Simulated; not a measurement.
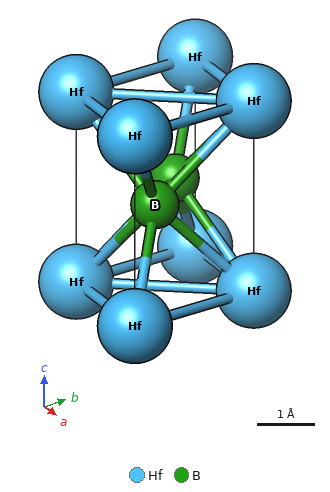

**Figure 1.** The structure as given in the input (ball-and-stick view of the cell of the calculation, seen slightly off an axis).

**Field-gradient calculation, with input and output: HfB₂**

System: HfB₂ (P6/mmm, 3 atoms in the cell).
Method: DFT, PBE, PAW with the program's default frozen-core files, scalar-relativistic, no spin polarisation.

The structure derives from an entry of the Crystallography Open Database. It belongs to a series of runs on one base structure; here: equal xx and yy strain of +2 %, PAW files.

The input:
```yaml
crystal:
  lattice:
    - [3.2028001025, 0.0, 0.0]
    - [-1.6014000513, 2.773706252, 0.0]
    - [0.0, 0.0, 3.48]
  atoms:
    - { symbol: Hf, position: [0.0, 0.0, 0.0] }
    - { symbol: B, position: [0.3333333333, 0.6666666667, 0.5] }
    - { symbol: B, position: [0.6666666667, 0.3333333333, 0.5] }
kpoints:
  mp_grid: { grid: [13, 13, 11] }
scf:
  occupations: { method: fermi_dirac, width: 0.05 }
hamiltonian:
  xc: pbe
  pseudopotentials: { kind: paw }
output:
  forces: true
  stress: true
  eigenvalues: true
  efg: { contact_densities: true }
  write_density: true
  write_potential: true
  elf: true
  volumetric_format: npy
```

Run on 1 thread of Intel Xeon (Granite Rapids), 64 GiB of memory available, shared host.

Run as:
```bash
dft run input.yaml --threads 1 --pin off --max-ram 6144MiB --backend cpu --events-out ev --progress --plain --runs-dir out
```

The program's output:
```
Hf: output.efg is read without spin–orbit coupling, which moves field gradients at and beside such atoms by some per cent and up to a factor of two; PAW files take it under magnetization.noncollinear and magnetization.spin_orbit
Engine: dft, x86_64-unknown-linux-gnu
Pseudopotentials: kind: paw
Pseudopotential: Hf, paw, valence charge 26, recommended cutoff 420 eV (normal), Hf.paw
Pseudopotential: B, paw, valence charge 3, recommended cutoff 420 eV (normal), B.paw
Functional definition: PBE
  parameter kappa = 0.804
  parameter beta = 0.06672455060314922
  exchange = pbe_x(kappa = kappa, mu = beta*pi^2/3)
  correlation = pbe_c(beta = beta)
Crystal: 3 atoms, lattice volume = 30.915 Å³
Basis set: ecut = 420 eV, 575 PW (Γ), exchange–correlation on 48×48×48 points (8 copies of the dense FFT grid, shifted against one another)
Bands: 20, of which v1, the nominal top of the filled ones, is band 16 counted from 1 (15 counted from 0)
Symmetry: 24 space group operations
Space group: P6/mmm (ITA 191), of the structure as read, at distance tolerance 3.1e-5 Å
k-points: 126 of 1859
Non-local potential: Hf, projectors of the file, l = 0: 3, l = 1: 2, l = 2: 2, l = 3: 3
Non-local potential: B, projectors of the file, l = 0: 2, l = 1: 2, l = 2: 1
PAW form: soft (Blöchl's): semilocal exchange-correlation on the pseudo side does not see the compensation charge
PAW one-centre angular grid: Hf, 590 points (default); XC on 64 Gauss nodes
PAW one-centre angular grid: B, 110 points (default); XC on 64 Gauss nodes
Initial density: superposition of atomic densities (neutral atoms: chi_scale 0, normalization atom), corrected by the library's trained network
Initial wavefunctions: pseudopotential atomic-orbital guess
Functional: x = pbe(κ = 0.804, μ = 0.2195149727645171), c = pbe(β = 0.06672455060314922)
SCF iter   1: F=—  HF=-16036.179216 eV  |F-HF|=—  |Δ(HF+E_count)|=         —  Δρ=2.28e-3  dr2=2.76e-3  ethr=1.77e-3  ⟨swp⟩=4.1  Hψ=9792  notcnv=0
preconditioner: auto → none  [metal: Δε(μ)=0.047 eV  Ē_g=17.328 eV  σ=0.050 eV  W_gap=0.23  n_scr=8 (ndim 8)  ℏωp=36.6 eV  f_vac=0.000  D(μ)=0.23/eV (n_scr^D=0)  sad-step TF]
SCF iter   2: F=—  HF=-16036.178734 eV  |F-HF|=—  |Δ(HF+E_count)|=   4.82e-4  Δρ=1.32e-3  dr2=1.04e-3  ethr=8.62e-6  ⟨swp⟩=2.0  Hψ=4084  notcnv=0
SCF iter   3: F=—  HF=-16036.178424 eV  |F-HF|=—  |Δ(HF+E_count)|=   3.10e-4  Δρ=2.23e-4  dr2=2.13e-5  ethr=3.26e-6  ⟨swp⟩=2.0  Hψ=3362  notcnv=0
SCF iter   4: F=—  HF=-16036.178438 eV  |F-HF|=—  |Δ(HF+E_count)|=   1.36e-5  Δρ=1.15e-4  dr2=5.45e-6  ethr=6.64e-8  ⟨swp⟩=2.0  Hψ=4570  notcnv=0
SCF iter   5: F=—  HF=-16036.178434 eV  |F-HF|=—  |Δ(HF+E_count)|=   3.86e-6  Δρ=4.21e-5  dr2=7.88e-7  ethr=1.70e-8  ⟨swp⟩=2.0  Hψ=4424  notcnv=0
SCF iter   6: F=-16036.178433 eV  HF=-16036.178433 eV  |F-HF|=5.32e-8  |Δ(HF+E_count)|=   4.22e-7  Δρ=8.35e-6  dr2=2.56e-8  ethr=3.13e-10  ⟨swp⟩=6.5  Hψ=17677  notcnv=0
SCF 1 converged in 6 iterations: F = -16036.178433 eV  dr2 = 2.56e-8
  greatest PAW one-centre occupation: 0.998 electrons in one spin orbital (limit 2), on the Hf atom at site 0 (counted from 0), in its partial waves of l = 0
SCF converged after 6 iterations
Free energy (F): -16036.178433 eV
Harris-Foulkes:  -16036.178433 eV  (|F-HF|=5.32e-8)
Internal energy: -16036.176414 eV  (E = F + TS)
E sigma→0 (E₀):  -16036.177424 eV
Entropy (-TS):   -0.002019 eV (-0.673 meV/atom)
Fermi energy:    19.824396 eV
--- Per-component energies (eV) ---
  E_band       = 101.192283
  E_kinetic    = 521.868865
  E_local      = -5371.169087  (includes V_loc(G=0)·N_el)
  E_nonlocal   = -1222.356571
  E_hartree    = 2549.821532
  E_xc         = -365.651681
  E_vxc        = -344.526810  (∫ρ·V_xc dr)
  E_paw        = -7084.736514  (= ΣΔE_a)
  E_vpaw       = 1417.747161  (= ΣTr[D̂ρ^β])
  E_aug_tail   = -0.000008  (compensation charges beyond the density's cutoff)
  E_ewald      = -5063.952951
  E_smearing   = -0.002019  (= −TS)
  E_closure    = 0.000000  (closes the sum)
  Σ components = -16036.178433   (vs F -16036.178433, Δ=0.00e0)
--- Forces (eV/Å), atoms counted from 1 ---
  atom   1  Hf     0.00000000     0.00000000     0.00000000
  atom   2  B     -0.00000000    -0.00000000     0.00000000
  atom   3  B      0.00000000     0.00000000     0.00000000
  max |Σ_I F_I| component: 1.30e-16 eV/Å
--- Stress (GPa, compression-positive) ---
      -10.918660       0.000000       0.000000
        0.000000     -10.918660       0.000000
        0.000000       0.000000      -3.288131
  P = ⅓ Tr σ = -8.3752 GPa (-83.752 kbar)
--- PAW observables at the nuclei: V_zz in 10²¹ V/m², potentials from the cell's mean, atoms counted from 1 ---
  atom   1  Hf V_zz =    +9.437568   η = 0.0000   by run symmetry: allowed
            electrostatic potential = -14183.362772 V   contact ρ = 7528539.491333 e/Å³
  atom   2  B  V_zz =    -0.058566   η = 0.0000   by run symmetry: allowed
            electrostatic potential = -335.062355 V   contact ρ = 485.891857 e/Å³
  atom   3  B  V_zz =    -0.058566   η = 0.0000   by run symmetry: allowed
            electrostatic potential = -335.062355 V   contact ρ = 485.891857 e/Å³
--- Band table (eV; the first three rows and the last of 126) ---
  k-point 0: bands = ["-42.1928", "-11.0173", "-10.6163", "-10.6163", "6.1966", "7.8250", "7.8455", "7.8498", "7.8498", "7.8559", "7.8559", "7.9383", "16.7407", "16.7407", "16.8916", "17.1250", "23.5115", "23.5115", "24.1520", "24.3018"]
  k-point 1: bands = ["-42.1923", "-11.0385", "-10.6147", "-10.6147", "6.3229", "7.8237", "7.8455", "7.8515", "7.8515", "7.8543", "7.8543", "7.9383", "15.8368", "16.8251", "16.8251", "18.1302", "22.5744", "22.5744", "24.0176", "24.0176"]
  k-point 2: bands = ["-42.1908", "-11.0949", "-10.6104", "-10.6104", "6.6861", "7.8212", "7.8455", "7.8500", "7.8500", "7.8558", "7.8558", "7.9384", "14.6385", "17.0743", "17.0743", "19.2203", "21.5202", "21.5202", "23.2885", "23.2885"]
  k-point 125: bands = ["-42.1448", "-11.1137", "-11.0611", "-10.9700", "7.8322", "7.8385", "7.8459", "7.8506", "7.8520", "7.8712", "7.9154", "10.4004", "11.1389", "14.3024", "16.4531", "16.5188", "24.1936", "24.7534", "25.8729", "26.1397"]
```

File v_z.tsv:
```
# z_ang	v_es[eV]	v_tot[eV]
# format = dft-planar-average/11
# xc	pbe
# density_cutoff_ev	1680
# datasets	Hf=:simpson_from_first_knot:soft	B=:simpson_from_first_knot:soft
# lattice	3.202800102	0.000000000	0.000000000
# lattice	-1.601400051	2.773706252	0.000000000
# lattice	0.000000000	0.000000000	3.480000000
# sites	3
# site	72	0.000000000	0.000000000	0.000000000
# site	5	-0.000000000	1.849137501	1.740000000
# site	5	1.601400051	0.924568751	1.740000000
0.000000	6.027504e0	-8.570432e0
0.145000	6.278135e0	-8.084820e0
0.290000	7.086025e0	-6.665942e0
0.435000	8.536201e0	-4.448191e0
0.580000	1.058085e1	-1.729073e0
0.725000	1.277050e1	9.569805e-1
0.870000	1.444098e1	2.897131e0
1.015000	1.493269e1	3.366762e0
1.160000	1.360142e1	1.763180e0
1.305000	1.063601e1	-1.572794e0
1.450000	7.214977e0	-5.367277e0
1.595000	4.643791e0	-8.262125e0
1.740000	3.706752e0	-9.325870e0
1.885000	4.643791e0	-8.262125e0
2.030000	7.214977e0	-5.367277e0
2.175000	1.063601e1	-1.572794e0
2.320000	1.360142e1	1.763180e0
2.465000	1.493269e1	3.366762e0
2.610000	1.444098e1	2.897131e0
2.755000	1.277050e1	9.569805e-1
2.900000	1.058085e1	-1.729073e0
3.045000	8.536201e0	-4.448191e0
3.190000	7.086025e0	-6.665942e0
3.335000	6.278135e0	-8.084820e0
```

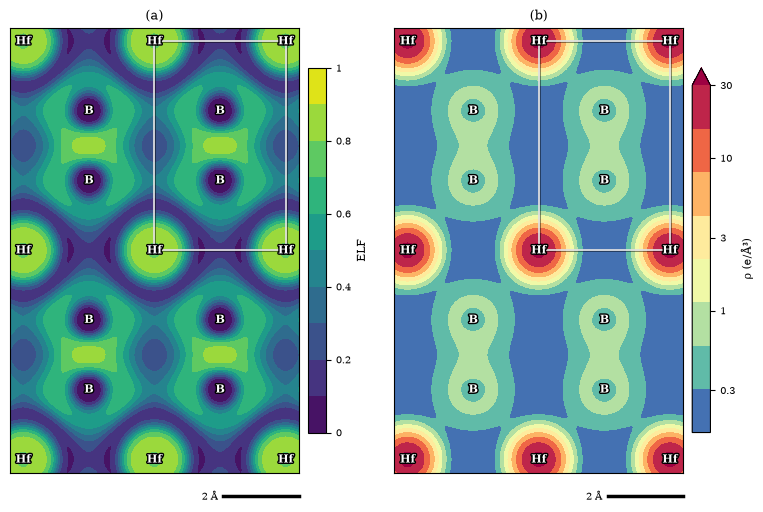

**Figure 2.** (a) ELF; (b) valence charge density (pseudo) on the (110) plane of the conventional cell. B–B (1.85 Å): ρ at the midpoint is about 0.7 e/Å³; the ELF peaks at about 0.85 between the atoms (a shared electron pair). Hf–B (2.54 Å): ρ at the midpoint is about 0.31 e/Å³; the ELF is about 0.15 at the midpoint (a polar contact without a shared pair, in a metal). Away from the nuclei the density in this plane falls to 0.16 e/Å³ at its lowest. The strong features right at Hf lie inside the PAW spheres (semicore, d or f shells) and say nothing about bonding. In a PAW calculation such maps are meaningful between the atoms, not at the nuclei.

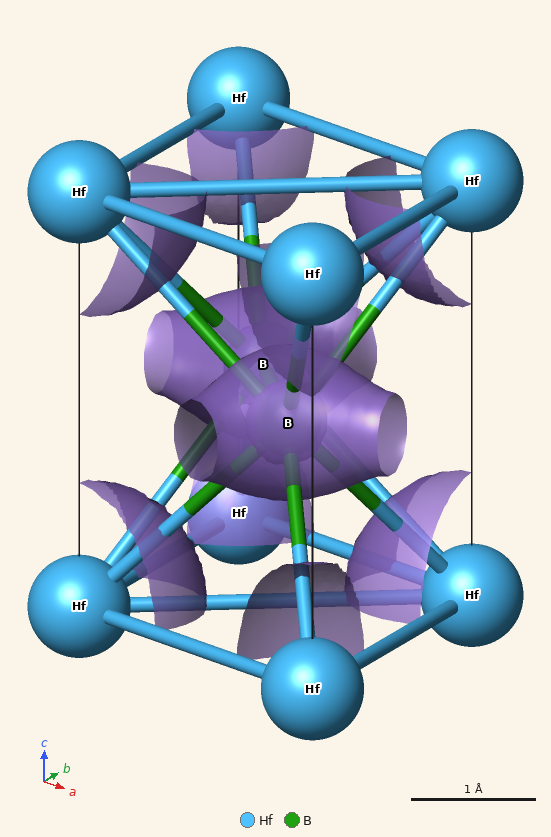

**Figure 3.** Isosurface of the valence pseudo-density at 0.6 e/Å³ (purple), seen slightly off an axis. Sticks mark near contacts. The outline is the cell set on symmetry axes. At this value the density is joined into sheets; it holds about 75 % of the electrons treated as valence (semicore included). It is pinched off along the Hf–B (2.54 Å) and Hf–Hf (3.20 Å) contacts. On the grid the lowest density along these lines, outside the cores, is 0.7 e/Å³ (B–B, 1.85 Å), 0.31 e/Å³ (Hf–B, 2.54 Å) and 0.19 e/Å³ (Hf–Hf, 3.20 Å).

Summary:

- outcome: converged
- space group (tolerance 0.01 Å): P6/mmm (191)
- electrons treated: 32
- free energy: −16036.1784 eV
- Fermi energy: 19.824 eV
- pressure: −8.38 GPa
- field gradient V_zz (10²¹ V/m²): Hf 9.44, B −0.0586, B −0.0586
- largest force (length of the vector): under 0.001 eV/Å
- wall time: 5.5 s
- peak memory: 0.46 GiB

Remarks:

The program warns: the field gradients leave out spin–orbit coupling. Spin–orbit coupling is left out, which matters for Hf.
